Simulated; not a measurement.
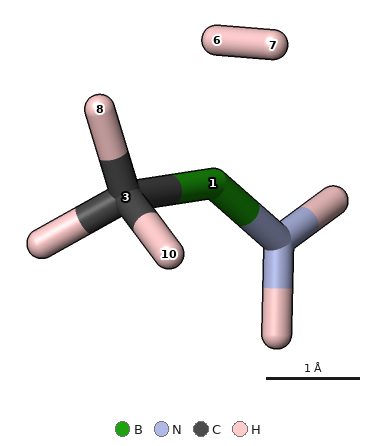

Fig. 1: The structure as given in the input (stick view, seen at a tilt; atoms are numbered from 1 in the order of the input).

# Run report: CH7BN (charge +1), single-point calculation

- system: CH7BN, charge +1
- method: RKS wB97M-V/def2-TZVPP

The geometry comes from this level: PBE0-D4/def2-TZVP.

Input:
```yaml
crystal:
  periodic: [false, false, false]
  atoms:
    - {symbol: B, position_ang: [-0.091094, 0.109806, -0.110301]}
    - {symbol: N, position_ang: [-1.194266, 0.089202, -0.884318]}
    - {symbol: C, position_ang: [0.803527, -0.659778, 0.844443]}
    - {symbol: H, position_ang: [-1.763688, -0.748323, -0.939810]}
    - {symbol: H, position_ang: [-1.547741, 0.847443, -1.450560]}
    - {symbol: H, position_ang: [0.240521, 1.711156, -0.037094]}
    - {symbol: H, position_ang: [0.667254, 1.460883, -0.638544]}
    - {symbol: H, position_ang: [1.656434, -0.087715, 1.211431]}
    - {symbol: H, position_ang: [0.219087, -0.990559, 1.710616]}
    - {symbol: H, position_ang: [1.186555, -1.557955, 0.346639]}
basis:
  gaussian: {orbitals: def2-TZVPP}
total_charge: 1
hamiltonian: {xc: {name: wB97M-V}}
```

Hardware: 2 threads of Arm Neoverse V2, 23 GiB of memory available, shared host.

Run as:
```bash
dft run in.yaml --threads 2 --pin off --events-out ev --progress --plain --max-ram 4352MiB
```

Output:
```
Functional definition: wB97M-V
  name "wB97M-V"
  cite "Mardirossian & Head-Gordon, J. Chem. Phys. 144, 214110 (2016) doi:10.1063/1.4952647"
  cite "Becke, J. Chem. Phys. 107, 8554 (1997) doi:10.1063/1.475007"
  cite "Vydrov & Van Voorhis, J. Chem. Phys. 133, 244103 (2010) doi:10.1063/1.3521275"
  # Of w^i u^j: cxij and so on, Table III.
  parameter omega = 0.3/bohr
  parameter cx = 0.15
  parameter cx01 = 1.007
  parameter cx10 = 0.259
  parameter css00 = 0.443
  parameter css04 = -1.437
  parameter css10 = -4.535
  parameter css20 = -3.390
  parameter css43 = 4.278
  parameter cos00 = 1.000
  parameter cos10 = 1.358
  parameter cos20 = 2.924
  parameter cos21 = -8.812
  parameter cos60 = -1.390
  parameter cos61 = 9.142
  parameter b = 6.0
  parameter c = 0.01
  gx(w, u) = 1 - cx + cx01*u + cx10*w
  gss(w, u) = css00 + css04*u^4 + css10*w + css20*w^2 + css43*w^4*u^3
  gos(w, u) = cos00 + cos10*w + (cos20 + cos21*u)*w^2 + (cos60 + cos61*u)*w^6
  exchange = spin_sum(e_x_unif_sr(omega)*gx(b97_w, b97_u_x)) + cx*exact_x_sr(omega) + exact_x_lr(omega)
  correlation = spin_sum(e_c_pw_mod_same_spin*gss(b97_w, b97_u_same))
      + integral(e_c_pw_mod_opposite_spin*gos(b97_w_opposite, b97_u_opposite)) + vv10(b, c)
917 factors; their error is unknown
262 factors; integrals over basis functions are off by at most 1.4e-5 eV
mean field evaluation 1: about -3298.1479 eV, gradient 7.7e1 eV
mean field evaluation 2: about -3301.0558 eV, gradient 6.5e1 eV
mean field evaluation 4: about -3309.3702 eV, gradient 2.5e0 eV
mean field evaluation 8: about -3309.3927 eV, gradient 1.0e-1 eV
mean field evaluation 16: about -3309.3833 eV, gradient 5.5e-5 eV
mean field -3309.38327482 eV, -121.6175921690 hartree, gradient 5.5e-5 eV, S^2 0.000000; 0 other end points of the search recorded, 0 dependent functions left out
reference -3309.38331834 eV, -121.6175937682 hartree; 12, 12 occupied and 179, 179 virtual orbitals, 917 factors
Total energy: -3309.38331834 eV, -121.6175937682 hartree
```

Summary:

```csv
quantity,value
outcome,converged
total energy,−3309.3833 eV
SCF solution under orbital rotations,stable
wall time,5.5 s (CPU time 10 s)
peak memory,0.43 GiB
```
